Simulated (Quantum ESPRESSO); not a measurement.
# K (Im-3m): phonons against volume

Aim: how the vibrations of K shift with volume, and the expansion that follows.

Experimental results on record:
- heat capacity C_P per formula unit 29.4 J/mol/K near room temperature (given in “High-Throughput Prediction of Finite-Temperature Properties using the Quasi-Harmonic Approximation”, 2016, arXiv:1603.06924)

Main program and level: Quantum ESPRESSO 7.5; DFT PBE, scalar-relativistic, plane waves, GBRV ultrasoft pseudopotentials.

The database entry behind the starting cell lists a temperature near 5 K, so it need not match the best structure at ambient conditions.

**1. The starting structure**

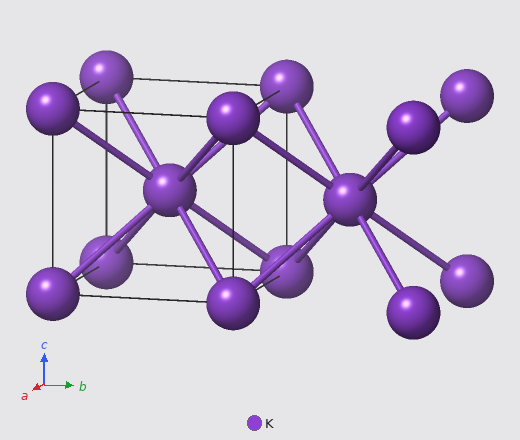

The cell as given, slightly off an axis (potassium purple). 1×2×1 cells are drawn. This picture shows the conventional cell, with its axes. Some periodic images of atoms are drawn too.

**2. A first coarse run**

A cheap single point shows whether the cell is a metal or an insulator and how far it is from rest; that sets the k-mesh and the occupations of what follows.

Input file probe.in:

```
&CONTROL
  calculation = 'scf'
  prefix      = 'x'
  outdir      = './tmp'
  pseudo_dir  = './pseudo'
  tprnfor     = .true.
  tstress     = .true.
  verbosity   = 'high'
/
&SYSTEM
  ibrav       = 0
  nat         = 1
  ntyp        = 1
  ecutwfc     = 40.0
  ecutrho     = 240.0
  occupations = 'smearing'
  smearing    = 'gaussian'
  degauss     = 0.01
/
&ELECTRONS
  conv_thr         = 1.0d-07
  mixing_beta      = 0.7
  electron_maxstep = 100
/
ATOMIC_SPECIES
 K      39.0983  K.upf
CELL_PARAMETERS angstrom
    -2.612500000    2.612500000    2.612500000
     2.612500000   -2.612500000    2.612500000
     2.612500000    2.612500000   -2.612500000
ATOMIC_POSITIONS crystal
 K      0.000000000   0.000000000   0.000000000
K_POINTS automatic
 6 6 6 0 0 0
```

Started as:

```console
> OMP_NUM_THREADS=1 mpirun -n 8 pw.x -nk 8 -in probe.in > probe.out
```

The log of the run:

```text
Program PWSCF v.7.5

     This program is part of the open-source Quantum ESPRESSO suite
     for quantum simulation of materials; please cite
         "P. Giannozzi et al., J. Phys.:Condens. Matter 21 395502 (2009);
         "P. Giannozzi et al., J. Phys.:Condens. Matter 29 465901 (2017);
         "P. Giannozzi et al., J. Chem. Phys. 152 154105 (2020);
     in publications or presentations arising from this work. More details at

     Message from routine setup:
     using ibrav=0 with symmetry is DISCOURAGED, use correct ibrav instead

     G-vector sticks info
     --------------------
     sticks:   dense  smooth     PW     G-vecs:    dense   smooth      PW
     Sum        1315     875    307                30117    16415    3367

     Using Slab Decomposition

     bravais-lattice index     =            0
     lattice parameter (alat)  =       8.5510  a.u.
     unit-cell volume          =     481.3107 (a.u.)^3
     number of atoms/cell      =            1
     number of atomic types    =            1
     number of electrons       =         9.00
     number of Kohn-Sham states=            9
     kinetic-energy cutoff     =      40.0000  Ry
     charge density cutoff     =     240.0000  Ry
     scf convergence threshold =      1.0E-07
     mixing beta               =       0.7000
     number of iterations used =            8  plain     mixing
     Exchange-correlation=  SLA  PW   PBX  PBC
                           (   1   4   3   4   0   0   0)

     celldm(1)=   8.550978  celldm(2)=   0.000000  celldm(3)=   0.000000
     celldm(4)=   0.000000  celldm(5)=   0.000000  celldm(6)=   0.000000

     crystal axes: (cart. coord. in units of alat)
               a(1) = (  -0.577350   0.577350   0.577350 )
               a(2) = (   0.577350  -0.577350   0.577350 )
               a(3) = (   0.577350   0.577350  -0.577350 )

     reciprocal axes: (cart. coord. in units 2 pi/alat)
               b(1) = ( -0.000000  0.866025  0.866025 )
               b(2) = (  0.866025 -0.000000  0.866025 )
               b(3) = (  0.866025  0.866025  0.000000 )

     PseudoPot. # 1 for K  read from file:
     ./pseudo/K.upf
     Pseudo is Ultrasoft + core correction, Zval =  9.0
     Using radial grid of  841 points,  6 beta functions with:
                l(1) =   0
                l(2) =   0
                l(3) =   1
                l(4) =   1
                l(5) =   2
                l(6) =   2
     Q(r) pseudized with  6 coefficients,  rinner =    1.500   1.500   1.500
                                                       1.500   1.500

     atomic species   valence    mass     pseudopotential
     K                 9.00    39.09830     K ( 1.00)

     48 Sym. Ops., with inversion, found

                                    s                        frac. trans.

      isym =  1     identity

 cryst.   s( 1) = (     1          0          0      )
                  (     0          1          0      )
                  (     0          0          1      )

 cart.    s( 1) = (  1.0000000  0.0000000  0.0000000 )
                  (  0.0000000  1.0000000 -0.0000000 )
                  ( -0.0000000 -0.0000000  1.0000000 )

      isym =  2     180 deg rotation - cart. axis [0,0,1]

 cryst.   s( 2) = (     0          1          0      )
                  (     1          0          0      )
                  (    -1         -1         -1      )

 cart.    s( 2) = ( -1.0000000 -0.0000000  0.0000000 )
                  ( -0.0000000 -1.0000000 -0.0000000 )
                  (  0.0000000  0.0000000  1.0000000 )

      isym =  3     180 deg rotation - cart. axis [0,1,0]

 cryst.   s( 3) = (     0          0          1      )
                  (    -1         -1         -1      )
                  (     1          0          0      )

 cart.    s( 3) = ( -1.0000000  0.0000000 -0.0000000 )
                  ( -0.0000000  1.0000000  0.0000000 )
                  (  0.0000000 -0.0000000 -1.0000000 )

      isym =  4     180 deg rotation - cart. axis [1,0,0]

 cryst.   s( 4) = (    -1         -1         -1      )
                  (     0          0          1      )
                  (     0          1          0      )

 cart.    s( 4) = (  1.0000000 -0.0000000 -0.0000000 )
                  (  0.0000000 -1.0000000  0.0000000 )
                  ( -0.0000000  0.0000000 -1.0000000 )

      isym =  5     180 deg rotation - cart. axis [1,1,0]

 cryst.   s( 5) = (    -1          0          0      )
[...]
cart.    s( 5) = (  0.0000000  1.0000000 -0.0000000 )
[...]
isym =  6     180 deg rotation - cart. axis [1,-1,0]

 cryst.   s( 6) = (     0         -1          0      )
[...]
cart.    s( 6) = ( -0.0000000 -1.0000000 -0.0000000 )
[...]
isym =  7      90 deg rotation - cart. axis [0,0,-1]

 cryst.   s( 7) = (     1          1          1      )
[...]
cart.    s( 7) = ( -0.0000000  1.0000000  0.0000000 )
[...]
isym =  8      90 deg rotation - cart. axis [0,0,1]

 cryst.   s( 8) = (     0          0         -1      )
[...]
cart.    s( 8) = (  0.0000000 -1.0000000  0.0000000 )
[...]
isym =  9     180 deg rotation - cart. axis [1,0,1]

 cryst.   s( 9) = (    -1          0          0      )
[...]
cart.    s( 9) = (  0.0000000 -0.0000000  1.0000000 )
[...]
isym = 10     180 deg rotation - cart. axis [-1,0,1]

 cryst.   s(10) = (     0          0         -1      )
[...]
cart.    s(10) = (  0.0000000 -0.0000000 -1.0000000 )
[...]
isym = 11      90 deg rotation - cart. axis [0,1,0]

 cryst.   s(11) = (     1          1          1      )
[...]
cart.    s(11) = ( -0.0000000  0.0000000  1.0000000 )
[...]
isym = 12      90 deg rotation - cart. axis [0,-1,0]

 cryst.   s(12) = (     0         -1          0      )
[...]
cart.    s(12) = (  0.0000000  0.0000000 -1.0000000 )
[...]
isym = 13     180 deg rotation - cart. axis [0,1,1]

 cryst.   s(13) = (     1          1          1      )
[...]
cart.    s(13) = ( -1.0000000  0.0000000  0.0000000 )
[...]
isym = 14     180 deg rotation - cart. axis [0,1,-1]

 cryst.   s(14) = (    -1          0          0      )
[...]
cart.    s(14) = ( -1.0000000  0.0000000 -0.0000000 )
[...]
isym = 15      90 deg rotation - cart. axis [-1,0,0]

[...]
------------------
     ethr =  1.37E-09,  avg # of iterations =  4.2

     End of self-consistent calculation

          k = 0.0000 0.0000 0.0000 (  2093 PWs)   bands (ev):

   -30.1990 -13.6399 -13.6399 -13.6399  -0.2816   6.2456   6.2456   6.2457
     7.1654

     occupation numbers
     1.0000   1.0000   1.0000   1.0000   1.0000   0.0000   0.0000   0.0000
     0.0000

          k = 0.1443 0.1443 0.0000 (  2058 PWs)   bands (ev):

   -30.1978 -13.6583 -13.6455 -13.6392   0.0686   5.6110   5.8623   6.5265
     6.9192

     occupation numbers
     1.0000   1.0000   1.0000   1.0000   1.0000   0.0000   0.0000   0.0000
     0.0000

          k = 0.2887 0.2887 0.0000 (  2052 PWs)   bands (ev):

   -30.1954 -13.6958 -13.6579 -13.6391   1.0535   4.0944   5.3157   7.0146
     7.2290

     occupation numbers
     1.0000   1.0000   1.0000   1.0000   1.0000   0.0000   0.0000   0.0000
     0.0000

          k =-0.4330-0.4330 0.0000 (  2058 PWs)   bands (ev):

   -30.1942 -13.7142 -13.6643 -13.6394   2.3642   2.6214   5.1004   6.8488
     7.9520

     occupation numbers
     1.0000   1.0000   1.0000   1.0000   0.0000   0.0000   0.0000   0.0000
     0.0000

          k = 0.2887 0.1443 0.1443 (  2058 PWs)   bands (ev):

   -30.1960 -13.6838 -13.6533 -13.6436   0.7378   4.7704   5.1663   6.8002
     6.9142

     occupation numbers
     1.0000   1.0000   1.0000   1.0000   1.0000   0.0000   0.0000   0.0000
     0.0000

          k = 0.4330 0.2887 0.1443 (  2063 PWs)   bands (ev):

   -30.1942 -13.7050 -13.6681 -13.6452   1.9518   3.4422   4.6658   6.6498
     7.3091

     occupation numbers
     1.0000   1.0000   1.0000   1.0000   0.4377   0.0000   0.0000   0.0000
     0.0000

          k = 0.5774 0.2887 0.2887 (  2055 PWs)   bands (ev):

   -30.1936 -13.6906 -13.6906 -13.6489   3.1312   3.1312   3.5496   6.5592
     7.3269

     occupation numbers
     1.0000   1.0000   1.0000   1.0000   0.0000   0.0000   0.0000   0.0000
     0.0000

          k = 0.2887 0.2887 0.2887 (  2058 PWs)   bands (ev):

   -30.1947 -13.6983 -13.6560 -13.6560   1.6710   4.2009   4.2010   6.3668
     7.5438

     occupation numbers
     1.0000   1.0000   1.0000   1.0000   0.9971   0.0000   0.0000   0.0000
     0.0000

          k = 0.4330 0.4330 0.2887 (  2060 PWs)   bands (ev):

[...]
occupation numbers
[...]
k = 0.0000 0.0000 0.2887 (  2070 PWs)   bands (ev):

[...]
occupation numbers
[...]
k =-0.0000-0.1443 0.4330 (  2056 PWs)   bands (ev):

[...]
occupation numbers
[...]
k =-0.8660-0.2887-0.2887 (  2056 PWs)   bands (ev):

[...]
occupation numbers
[...]
k =-0.7217-0.1443-0.2887 (  2053 PWs)   bands (ev):

   -30.1928 -13.6997 -13.6827 -13.6588   2.4872   3.6281   4.3739   6.2116
     6.6966

     occupation numbers
     1.0000   1.0000   1.0000   1.0000   0.0000   0.0000   0.0000   0.0000
     0.0000

          k =-0.0000-0.0000 0.5774 (  2058 PWs)   bands (ev):

   -30.1924 -13.6893 -13.6789 -13.6789   2.2131   4.1294   5.3971   5.3971
     6.0276

     occupation numbers
     1.0000   1.0000   1.0000   1.0000   0.0020   0.0000   0.0000   0.0000
     0.0000

          k =-0.8660-0.1443-0.1443 (  2040 PWs)   bands (ev):

   -30.1914 -13.6980 -13.6856 -13.6801   3.2098   3.4342   4.9882   5.3832
     6.1693

     occupation numbers
     1.0000   1.0000   1.0000   1.0000   0.0000   0.0000   0.0000   0.0000
     0.0000

          k =-0.8660-0.8660-0.8660 (  1974 PWs)   bands (ev):

   -30.1905 -13.6916 -13.6916 -13.6916   3.5802   5.4739   5.4740   5.4740
     7.6239

     occupation numbers
     1.0000   1.0000   1.0000   1.0000   0.0000   0.0000   0.0000   0.0000
     0.0000

     the Fermi energy is     1.9367 ev

!    total energy              =     -56.98724728 Ry
     estimated scf accuracy    <          9.4E-09 Ry
     smearing contrib. (-TS)   =      -0.00124559 Ry
     internal energy E=F+TS    =     -56.98600169 Ry

     The total energy is F=E-TS. E is the sum of the following terms:
     one-electron contribution =     -37.15810830 Ry
     hartree contribution      =      18.99593112 Ry
     xc contribution           =      -8.96932653 Ry
     ewald contribution        =     -29.85449799 Ry

     convergence has been achieved in   8 iterations

     Forces acting on atoms (cartesian axes, Ry/au):

     atom    1 type  1   force =     0.00000000    0.00000000    0.00000000
     The non-local contrib.  to forces
     atom    1 type  1   force =    -0.00000000   -0.00000000    0.00000000
     The ionic contribution  to forces
     atom    1 type  1   force =    -0.00000000   -0.00000000   -0.00000000
     The local contribution  to forces
     atom    1 type  1   force =     0.00000000    0.00000000    0.00000000
     The core correction contribution to forces
     atom    1 type  1   force =     0.00000000    0.00000000    0.00000000
     The Hubbard contrib.    to forces
     atom    1 type  1   force =     0.00000000    0.00000000    0.00000000
     The SCF correction term to forces
     atom    1 type  1   force =     0.00000000   -0.00000000   -0.00000000

     Total force =     0.000000     Total SCF correction =     0.000000

     Computing stress (Cartesian axis) and pressure

          total   stress  (Ry/bohr**3)                   (kbar)     P=       -4.11
  -0.00002795   0.00000000   0.00000000           -4.11        0.00        0.00
   0.00000000  -0.00002795   0.00000000            0.00       -4.11        0.00
   0.00000000   0.00000000  -0.00002795            0.00        0.00       -4.11

     kinetic stress (kbar)   3744.61     -0.00     -0.00
                               -0.00   3744.61     -0.00
                               -0.00     -0.00   3744.61

     local   stress (kbar)  -3871.21     -0.00     -0.00
                               -0.00  -3871.21      0.00
                               -0.00      0.00  -3871.21

     nonloc. stress (kbar)   2089.68     -0.00     -0.00
                               -0.00   2089.68     -0.00
                               -0.00     -0.00   2089.68

     hartree stress (kbar)   1935.27      0.00      0.00
                                0.00   1935.27     -0.00
                                0.00     -0.00   1935.27

     exc-cor stress (kbar)   -733.67     -0.00     -0.00
                               -0.00   -733.67     -0.00
                               -0.00     -0.00   -733.67

     corecor stress (kbar)   -127.28     -0.00      0.00
                               -0.00   -127.28      0.00
                                0.00      0.00   -127.28

     ewald   stress (kbar)  -3041.52     -0.00      0.00
                               -0.00  -3041.52      0.00
                                0.00      0.00  -3041.52

     hubbard stress (kbar)      0.00      0.00      0.00
                                0.00      0.00      0.00
                                0.00      0.00      0.00

     DFT-D   stress (kbar)      0.00      0.00      0.00
[...]
XDM     stress (kbar)      0.00      0.00      0.00
[...]
dft-nl  stress (kbar)      0.00      0.00      0.00
                                0.00      0.00      0.00
                                0.00      0.00      0.00

     TS-vdW  stress (kbar)      0.00      0.00      0.00
                                0.00      0.00      0.00
                                0.00      0.00      0.00

     MDB     stress (kbar)      0.00      0.00      0.00
                                0.00      0.00      0.00
                                0.00      0.00      0.00

     3D-RISM stress (kbar)      0.00      0.00      0.00
                                0.00      0.00      0.00
                                0.00      0.00      0.00

     Writing all to output data dir ./tmp/x.save/ :
     XML data file, charge density, pseudopotentials, collected wavefunctions

   JOB DONE.
```

It took 2.1 s on 8 MPI ranks of Arm Neoverse V2, shared host; 16 s of CPU time.

This step gave:

| Item | Value |
| --- | --- |
| volume per atom | 71.32 Å³ |
| pressure | -0.4110 GPa |
| gap on the k-mesh | 0 eV |

The start is under -0.41 GPa at this level and looks like a metal on this mesh.

(Part 1 of 6 ends here.)

[Logs are printed without paths, hosts, clocks, repeated set-up lines and the standing remarks that a program may print on its own settings, such as how far it seeks lower states.]

[Hosts, paths, dates, database ids (printed as entryN), source tags and the programs' standing remarks are cut or masked in the printed files.]

[A step with changed settings may run another functional than the one named; its input shows which.]

[Pressures of single members of a volume series are the stress at the run's cutoff; with an incomplete basis they can lie off −dE/dV of the same runs, and they are not shown converged.]
